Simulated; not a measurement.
# LaCI: single-point calculation

- system: LaCI (C2/m, 24 atoms in the cell)
- method: DFT PBE, scalar-relativistic, plane waves, PAW, no spin polarisation

The structure derives from a Materials Project entry. It belongs to a series of runs on one base structure; here: the perfect crystal in a cell of 24 atoms. Figures and captions count atoms from 1; the log counts them from 0 in places.

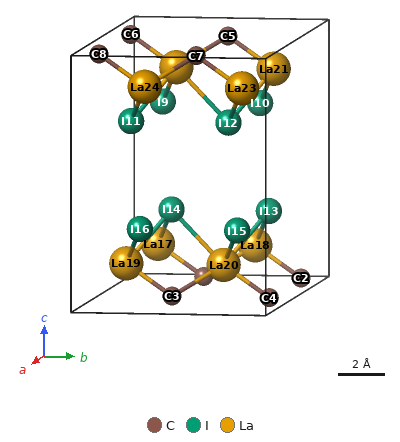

Figure 1. The structure (ball-and-stick view of the cell of the calculation, seen slightly off an axis; atoms are numbered from 1 in the order of the input). An atom can appear more than once, as a periodic image.

### Input file
```yaml
crystal:
  lattice:
    - [0.0, -8.3643459596, 0.0]
    - [7.6708198551, 4.1821729798, -0.0012279873]
    - [-0.6814602591, 0.0, 11.6387131428]
  atoms:
    - { symbol: C, position: [0.2127049155, 0.425409831, 0.0255168146] }
    - { symbol: C, position: [0.2127049155, 0.925409831, 0.0255168146] }
    - { symbol: C, position: [0.7127049155, 0.425409831, 0.0255168146] }
    - { symbol: C, position: [0.7127049155, 0.925409831, 0.0255168146] }
    - { symbol: C, position: [0.2872950845, 0.574590169, 0.9744831854] }
    - { symbol: C, position: [0.2872950845, 0.074590169, 0.9744831854] }
    - { symbol: C, position: [0.7872950845, 0.574590169, 0.9744831854] }
    - { symbol: C, position: [0.7872950845, 0.074590169, 0.9744831854] }
    - { symbol: I, position: [0.0873588764, 0.1747177528, 0.6844439863] }
    - { symbol: I, position: [0.0873588764, 0.6747177528, 0.6844439863] }
    - { symbol: I, position: [0.5873588764, 0.1747177528, 0.6844439863] }
    - { symbol: I, position: [0.5873588764, 0.6747177528, 0.6844439863] }
    - { symbol: I, position: [0.4126411236, 0.8252822472, 0.3155560137] }
    - { symbol: I, position: [0.4126411236, 0.3252822472, 0.3155560137] }
    - { symbol: I, position: [0.9126411236, 0.8252822472, 0.3155560137] }
    - { symbol: I, position: [0.9126411236, 0.3252822472, 0.3155560137] }
    - { symbol: La, position: [0.0725090774, 0.1450181548, 0.1281811117] }
    - { symbol: La, position: [0.0725090774, 0.6450181548, 0.1281811117] }
    - { symbol: La, position: [0.5725090774, 0.1450181548, 0.1281811117] }
    - { symbol: La, position: [0.5725090774, 0.6450181548, 0.1281811117] }
    - { symbol: La, position: [0.4274909226, 0.8549818452, 0.8718188883] }
    - { symbol: La, position: [0.4274909226, 0.3549818452, 0.8718188883] }
    - { symbol: La, position: [0.9274909226, 0.8549818452, 0.8718188883] }
    - { symbol: La, position: [0.9274909226, 0.3549818452, 0.8718188883] }
basis:
  ecutwfc: 420
  xc_grid: 2
kpoints:
  mp_grid: { grid: [3, 3, 2], shift: [0.0, 0.0, 0.5] }
hamiltonian:
  xc: pbe
scf:
  occupations: { method: gaussian, width: 0.05 }
output:
  forces: true
  stress: true
  eigenvalues: true
```

Run as:
```bash
dft run input.yaml --threads 8 --pin off --max-ram 14336MiB --backend cpu --events-out ev --progress --plain --runs-dir out
```

### Output
```
Engine: dft, aarch64-unknown-linux-gnu
Pseudopotentials: kind: paw
Pseudopotential: C, paw, valence charge 4, recommended cutoff 420 eV (normal), C.paw
Pseudopotential: I, paw, valence charge 17, recommended cutoff 420 eV (normal), I.paw
Pseudopotential: La, paw, valence charge 11, recommended cutoff 420 eV (normal), La.paw
Functional definition: PBE
  parameter kappa = 0.804
  parameter beta = 0.06672455060314922
  exchange = pbe_x(kappa = kappa, mu = beta*pi^2/3)
  correlation = pbe_c(beta = beta)
Crystal: 24 atoms, lattice volume = 746.749 Å³
Basis set: ecut = 420 eV, 14593 PW (Γ), exchange–correlation on 120×120×160 points (8 copies of the dense FFT grid, shifted against one another)
Bands: 154, of which v1, the nominal top of the filled ones, is band 128 counted from 1 (127 counted from 0)
Symmetry: 16 space group operations
Space group: C2/m (ITA 12), of the structure as read, at distance tolerance 9.1e-5 Å
k-points: 6 of 18
Non-local potential: C, projectors of the file, l = 0: 2, l = 1: 2, l = 2: 1
Non-local potential: I, projectors of the file, l = 0: 2, l = 1: 2, l = 2: 2, l = 3: 2
Non-local potential: La, projectors of the file, l = 0: 3, l = 1: 2, l = 2: 2, l = 3: 3
PAW form: soft (Blöchl's): semilocal exchange-correlation on the pseudo side does not see the compensation charge
PAW one-centre angular grid: C, 110 points (default); XC on 64 Gauss nodes
PAW one-centre angular grid: I, 590 points (default); XC on 64 Gauss nodes
PAW one-centre angular grid: La, 590 points (default); XC on 64 Gauss nodes
Initial density: superposition of atomic densities (neutral atoms: chi_scale 0, normalization atom), corrected by the library's trained network
Initial wavefunctions: pseudopotential atomic-orbital guess
Functional: x = pbe(κ = 0.804, μ = 0.2195149727645171), c = pbe(β = 0.06672455060314922)
SCF iter   1: F=—  HF=-112133.523298 eV  |F-HF|=—  |Δ(HF+E_count)|=         —  Δρ=2.63e-3  dr2=9.89e-2  ethr=1.77e-3  ⟨swp⟩=6.7  Hψ=3665  notcnv=0
preconditioner: auto → LDOS  [metal: Δε(μ)=0.007 eV  Ē_g=10.359 eV  σ=0.050 eV  W_gap=0.08  n_scr=146 (ndim 8)  ℏωp=17.2 eV  f_vac=0.133  D(μ)=23.15/eV (n_scr^D=176)  β→1.0]
SCF iter   2: F=—  HF=-112133.525934 eV  |F-HF|=—  |Δ(HF+E_count)|=   2.64e-3  Δρ=1.35e-3  dr2=3.17e-2  ethr=3.86e-5  ⟨swp⟩=3.2  Hψ=2035  notcnv=0  defer=113
SCF iter   3: F=—  HF=-112133.518924 eV  |F-HF|=—  |Δ(HF+E_count)|=   7.01e-3  Δρ=4.24e-4  dr2=2.67e-3  ethr=1.24e-5  ⟨swp⟩=2.0  Hψ=1622  notcnv=0  defer=113
SCF iter   4: F=—  HF=-112133.519100 eV  |F-HF|=—  |Δ(HF+E_count)|=   1.77e-4  Δρ=2.24e-4  dr2=4.82e-4  ethr=1.04e-6  ⟨swp⟩=2.0  Hψ=1579  notcnv=0  defer=113
SCF iter   5: F=—  HF=-112133.519018 eV  |F-HF|=—  |Δ(HF+E_count)|=   8.25e-5  Δρ=6.16e-5  dr2=5.35e-5  ethr=1.88e-7  ⟨swp⟩=2.0  Hψ=1582  notcnv=0  defer=113
SCF iter   6: F=—  HF=-112133.518918 eV  |F-HF|=—  |Δ(HF+E_count)|=   9.96e-5  Δρ=2.76e-5  dr2=8.95e-6  ethr=2.09e-8  ⟨swp⟩=2.0  Hψ=1343  notcnv=0  defer=113
SCF iter   7: F=—  HF=-112133.518921 eV  |F-HF|=—  |Δ(HF+E_count)|=   2.50e-6  Δρ=1.18e-5  dr2=1.92e-6  ethr=3.50e-9  ⟨swp⟩=2.0  Hψ=1294  notcnv=0  defer=113
SCF iter   8: F=—  HF=-112133.518921 eV  |F-HF|=—  |Δ(HF+E_count)|=   1.04e-7  Δρ=6.15e-6  dr2=4.68e-7  ethr=7.49e-10  ⟨swp⟩=2.0  Hψ=1535  notcnv=0  defer=113
SCF iter   9: F=-112133.518921 eV  HF=-112133.518921 eV  |F-HF|=4.35e-8  |Δ(HF+E_count)|=  4.95e-10  Δρ=2.77e-6  dr2=8.46e-8  ethr=3.91e-11  ⟨swp⟩=16.5  Hψ=5101  notcnv=0
SCF 1 converged in 9 iterations: F = -112133.518921 eV  dr2 = 8.46e-8
  greatest PAW one-centre occupation: 0.999 electrons in one spin orbital (limit 2), on the I atom at site 15 (counted from 0), in its partial waves of l = 2
```

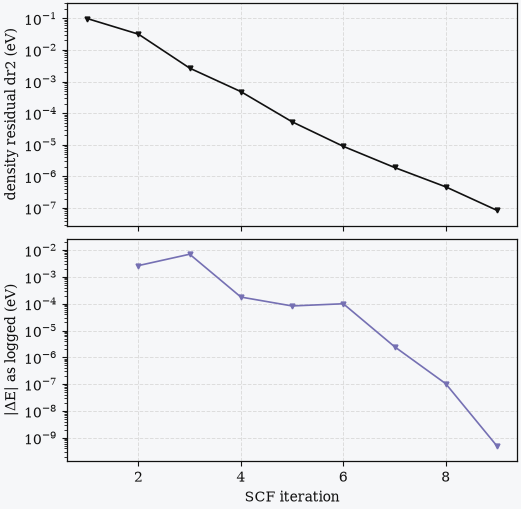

Figure 2. Convergence of the self-consistent field: density residual dr2 and size of the energy change against the SCF iteration. The residual falls at every step.

```
SCF converged after 9 iterations
Free energy (F): -112133.518921 eV
Harris-Foulkes:  -112133.518921 eV  (|F-HF|=4.35e-8)
Internal energy: -112133.489695 eV  (E = F + TS)
E sigma→0 (E₀):  -112133.504308 eV
Entropy (-TS):   -0.029226 eV (-1.218 meV/atom)
Fermi energy:    7.567708 eV
--- Per-component energies (eV) ---
  E_band       = -3626.269681
  E_kinetic    = 3737.375242
  E_local      = -23103.065031  (includes V_loc(G=0)·N_el)
  E_nonlocal   = 264.735264
  E_hartree    = 11026.285542
  E_xc         = -2518.768338
  E_vxc        = -2678.425471  (∫ρ·V_xc dr)
  E_paw        = -82658.199734  (= ΣΔE_a)
  E_vpaw       = -3899.458018  (= ΣTr[D̂ρ^β])
  E_aug_tail   = -0.000011  (compensation charges beyond the density's cutoff)
  E_ewald      = -18881.852629
  E_smearing   = -0.029226  (= −TS)
  E_closure    = -0.000000  (closes the sum)
  Σ components = -112133.518921   (vs F -112133.518921, Δ=0.00e0)
--- Forces (eV/Å), atoms counted from 1 ---
  atom   1  C      0.00409355    -0.00000000    -0.05735269
  atom   2  C      0.00409355    -0.00000000    -0.05735269
  atom   3  C      0.00409355     0.00000000    -0.05735269
  atom   4  C      0.00409355     0.00000000    -0.05735269
  atom   5  C     -0.00409355     0.00000000     0.05735269
  atom   6  C     -0.00409355     0.00000000     0.05735269
  atom   7  C     -0.00409355     0.00000000     0.05735269
  atom   8  C     -0.00409355     0.00000000     0.05735269
  atom   9  I     -0.00529569     0.00000000     0.01268288
  atom  10  I     -0.00529569     0.00000000     0.01268288
  atom  11  I     -0.00529569    -0.00000000     0.01268288
  atom  12  I     -0.00529569     0.00000000     0.01268288
  atom  13  I      0.00529569     0.00000000    -0.01268288
  atom  14  I      0.00529569    -0.00000000    -0.01268288
  atom  15  I      0.00529569     0.00000000    -0.01268288
  atom  16  I      0.00529569    -0.00000000    -0.01268288
  atom  17  La     0.01876892    -0.00000000     0.02191933
  atom  18  La     0.01876892     0.00000000     0.02191933
  atom  19  La     0.01876892     0.00000000     0.02191933
  atom  20  La     0.01876892     0.00000000     0.02191933
  atom  21  La    -0.01876892     0.00000000    -0.02191933
  atom  22  La    -0.01876892     0.00000000    -0.02191933
  atom  23  La    -0.01876892     0.00000000    -0.02191933
  atom  24  La    -0.01876892     0.00000000    -0.02191933
  max |Σ_I F_I| component: 3.04e-17 eV/Å
--- Stress (GPa, compression-positive) ---
        0.100329       0.000000       0.082473
        0.000000       0.020506      -0.000000
        0.082471       0.000000      -0.038809
  P = ⅓ Tr σ = 0.0273 GPa (0.273 kbar)
--- Band table (eV; the first three rows and the last of 6) ---
  k-point 0: bands = ["-37.7652", "-37.7652", "-37.7652", "-37.7652", "-37.7651", "-37.7650", "-37.7650", "-37.7650", "-37.7641", "-37.7641", "-37.7641", "-37.7641", "-37.7639", "-37.7639", "-37.7639", "-37.7639", "-37.7598", "-37.7598", "-37.7598", "-37.7598", "-37.7597", "-37.7597", "-37.7597", "-37.7597", "-37.7514", "-37.7514", "-37.7514", "-37.7514", "-37.7509", "-37.7509", "-37.7509", "-37.7509", "-37.7497", "-37.7497", "-37.7497", "-37.7497", "-37.7497", "-37.7497", "-37.7494", "-37.7494", "-25.2413", "-25.1913", "-25.1913", "-25.1863", "-25.1635", "-25.1583", "-25.1406", "-25.1406", "-9.8273", "-9.8123", "-9.8123", "-9.7634", "-9.3664", "-9.3664", "-9.3023", "-9.1354", "-9.1354", "-8.9803", "-8.9225", "-8.9225", "-8.9172", "-8.8729", "-8.8722", "-8.8505", "-8.8505", "-8.8449", "-8.8161", "-8.7946", "-8.7831", "-8.7558", "-8.7558", "-8.7240", "-6.5418", "-6.4340", "-6.3463", "-6.3463", "-5.4221", "-5.3453", "-5.2479", "-5.2126", "-5.2126", "-5.1980", "-5.1399", "-5.1399", "1.2767", "1.3281", "1.3281", "1.5119", "2.8042", "2.9471", "3.0461", "3.0461", "3.1676", "3.2359", "3.2587", "3.5258", "3.5258", "3.5712", "3.6137", "3.6137", "3.8369", "3.9684", "3.9684", "4.1248", "4.1248", "4.2598", "4.3736", "4.5534", "4.5869", "4.5869", "4.6444", "4.6444", "4.7273", "4.9160", "4.9160", "4.9996", "4.9996", "5.0113", "5.0745", "5.2083", "5.2984", "5.3580", "5.3754", "5.5479", "6.0675", "6.0675", "7.2046", "7.2086", "7.6794", "8.4216", "8.5966", "8.6947", "8.6952", "8.6952", "8.7958", "8.9287", "8.9366", "8.9366", "9.2236", "9.2236", "9.2667", "9.2667", "9.3111", "9.3504", "9.3542", "9.3542", "9.3721", "9.4055", "9.4061", "9.4061", "9.4292", "9.4908", "9.5005", "9.5005"]
  k-point 1: bands = ["-37.7652", "-37.7652", "-37.7652", "-37.7652", "-37.7650", "-37.7650", "-37.7650", "-37.7650", "-37.7641", "-37.7641", "-37.7641", "-37.7641", "-37.7639", "-37.7639", "-37.7639", "-37.7639", "-37.7598", "-37.7598", "-37.7598", "-37.7598", "-37.7597", "-37.7597", "-37.7597", "-37.7597", "-37.7514", "-37.7514", "-37.7514", "-37.7514", "-37.7509", "-37.7509", "-37.7509", "-37.7509", "-37.7497", "-37.7497", "-37.7497", "-37.7497", "-37.7496", "-37.7496", "-37.7495", "-37.7495", "-25.2300", "-25.2042", "-25.1913", "-25.1913", "-25.1581", "-25.1571", "-25.1406", "-25.1406", "-9.7719", "-9.7667", "-9.7667", "-9.7425", "-9.3343", "-9.3343", "-9.2295", "-9.2133", "-9.2133", "-9.0580", "-8.9719", "-8.9487", "-8.9369", "-8.9369", "-8.8755", "-8.8674", "-8.8674", "-8.8522", "-8.7821", "-8.7776", "-8.7770", "-8.7739", "-8.7518", "-8.7518", "-6.4505", "-6.4048", "-6.2933", "-6.2933", "-5.4000", "-5.3260", "-5.2958", "-5.2660", "-5.2085", "-5.2085", "-5.1735", "-5.1735", "1.3791", "1.4183", "1.4183", "1.4973", "2.7652", "2.9204", "3.0284", "3.0284", "3.1992", "3.2336", "3.5988", "3.5988", "3.7121", "3.7586", "3.7586", "3.7869", "3.9215", "3.9215", "3.9690", "4.1362", "4.1362", "4.2651", "4.3166", "4.3517", "4.3517", "4.3878", "4.5784", "4.5784", "4.6477", "4.7286", "4.7286", "4.7704", "4.8845", "4.9447", "4.9447", "5.0788", "5.1243", "5.2829", "5.3058", "5.4130", "6.5880", "6.5880", "7.3516", "7.5326", "7.5559", "7.8848", "7.8848", "8.2017", "8.2617", "8.3428", "9.0383", "9.1311", "9.1601", "9.1601", "9.2206", "9.2206", "9.2340", "9.2829", "9.2829", "9.3621", "9.3657", "9.3657", "9.3798", "9.4121", "9.4177", "9.4601", "9.4601", "9.4945", "9.4945", "9.4995"]
  k-point 2: bands = ["-37.7652", "-37.7652", "-37.7652", "-37.7652", "-37.7650", "-37.7650", "-37.7650", "-37.7650", "-37.7641", "-37.7641", "-37.7641", "-37.7641", "-37.7639", "-37.7639", "-37.7639", "-37.7639", "-37.7598", "-37.7598", "-37.7598", "-37.7598", "-37.7597", "-37.7597", "-37.7597", "-37.7597", "-37.7514", "-37.7514", "-37.7514", "-37.7514", "-37.7509", "-37.7509", "-37.7509", "-37.7509", "-37.7497", "-37.7497", "-37.7497", "-37.7497", "-37.7496", "-37.7496", "-37.7495", "-37.7495", "-25.2300", "-25.2042", "-25.1913", "-25.1913", "-25.1581", "-25.1571", "-25.1406", "-25.1406", "-9.7719", "-9.7667", "-9.7667", "-9.7426", "-9.3343", "-9.3343", "-9.2296", "-9.2134", "-9.2134", "-9.0578", "-8.9720", "-8.9487", "-8.9368", "-8.9368", "-8.8754", "-8.8674", "-8.8674", "-8.8521", "-8.7822", "-8.7777", "-8.7770", "-8.7739", "-8.7517", "-8.7517", "-6.4519", "-6.4045", "-6.2928", "-6.2928", "-5.3730", "-5.3519", "-5.2994", "-5.2626", "-5.2222", "-5.2222", "-5.1601", "-5.1601", "1.3774", "1.4174", "1.4174", "1.4969", "2.8055", "2.9321", "3.0426", "3.0426", "3.1994", "3.2331", "3.5601", "3.5601", "3.7324", "3.7329", "3.7329", "3.7400", "3.9390", "3.9613", "3.9613", "4.0033", "4.1693", "4.1693", "4.3773", "4.4315", "4.4315", "4.5019", "4.5019", "4.5926", "4.6019", "4.6562", "4.6562", "4.7906", "4.8882", "4.9871", "4.9871", "5.1372", "5.1648", "5.2413", "5.2941", "5.4245", "6.6048", "6.6048", "7.3220", "7.5563", "7.5570", "7.8629", "7.8629", "8.2060", "8.2462", "8.3429", "9.0874", "9.1309", "9.1510", "9.1510", "9.2199", "9.2199", "9.2251", "9.2883", "9.2883", "9.3308", "9.3723", "9.3723", "9.3793", "9.4057", "9.4093", "9.4650", "9.4650", "9.4944", "9.4944", "9.4997"]
  k-point 5: bands = ["-37.7652", "-37.7652", "-37.7652", "-37.7652", "-37.7651", "-37.7651", "-37.7651", "-37.7651", "-37.7641", "-37.7641", "-37.7641", "-37.7640", "-37.7640", "-37.7640", "-37.7640", "-37.7640", "-37.7598", "-37.7598", "-37.7598", "-37.7598", "-37.7598", "-37.7598", "-37.7598", "-37.7597", "-37.7513", "-37.7513", "-37.7513", "-37.7513", "-37.7510", "-37.7510", "-37.7510", "-37.7510", "-37.7497", "-37.7497", "-37.7496", "-37.7496", "-37.7496", "-37.7496", "-37.7496", "-37.7496", "-25.2113", "-25.2113", "-25.2108", "-25.1831", "-25.1527", "-25.1527", "-25.1470", "-25.1443", "-9.7105", "-9.7105", "-9.7065", "-9.6925", "-9.3578", "-9.2609", "-9.2285", "-9.2094", "-9.2094", "-9.1554", "-9.0394", "-9.0393", "-9.0069", "-8.9029", "-8.9029", "-8.8758", "-8.8546", "-8.8412", "-8.8412", "-8.8151", "-8.8030", "-8.7616", "-8.7616", "-8.7565", "-6.3182", "-6.3181", "-6.2683", "-6.2416", "-5.3300", "-5.3231", "-5.3070", "-5.2998", "-5.2928", "-5.2775", "-5.1982", "-5.1953", "1.3795", "1.4262", "1.4271", "1.5106", "3.0153", "3.0961", "3.0990", "3.1650", "3.1708", "3.1800", "3.4214", "3.5535", "3.8074", "3.8627", "3.9088", "3.9167", "3.9406", "4.0030", "4.0394", "4.1602", "4.1825", "4.2201", "4.2355", "4.3679", "4.3687", "4.4418", "4.4600", "4.4889", "4.5348", "4.5956", "4.7235", "4.7752", "4.8048", "4.8471", "4.9420", "4.9472", "4.9710", "5.0400", "5.0451", "5.2104", "6.7718", "6.9745", "6.9794", "7.3602", "7.5687", "7.7397", "8.1225", "8.1352", "8.5851", "8.5863", "8.6431", "9.0625", "9.2393", "9.2583", "9.2751", "9.2903", "9.2995", "9.3063", "9.3508", "9.3528", "9.3664", "9.3670", "9.3747", "9.3850", "9.4032", "9.4152", "9.4286", "9.4331", "9.4813", "9.4855"]
```

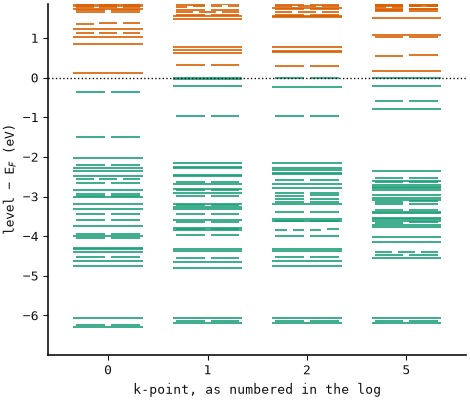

Figure 3. Kohn–Sham levels near the Fermi level (dotted) at the few k-points that the log prints; levels within 0.02 eV of each other stand side by side. The system is metallic on the full mesh.

### Results in brief

```tsv
quantity	value
outcome	converged
space group (tolerance 0.01 Å)	C2/m (12)
electrons treated	256
free energy	−112133.5189 eV
Fermi energy	7.568 eV
gap on the k-point mesh	none (metallic)
pressure	0.03 GPa
largest force (length of the vector)	0.057 eV/Å
hardware	8 threads of Arm Neoverse V2, 24 GiB of memory available, shared host
wall time	7.1 s (CPU time 54 s)
peak memory	3.5 GiB
```
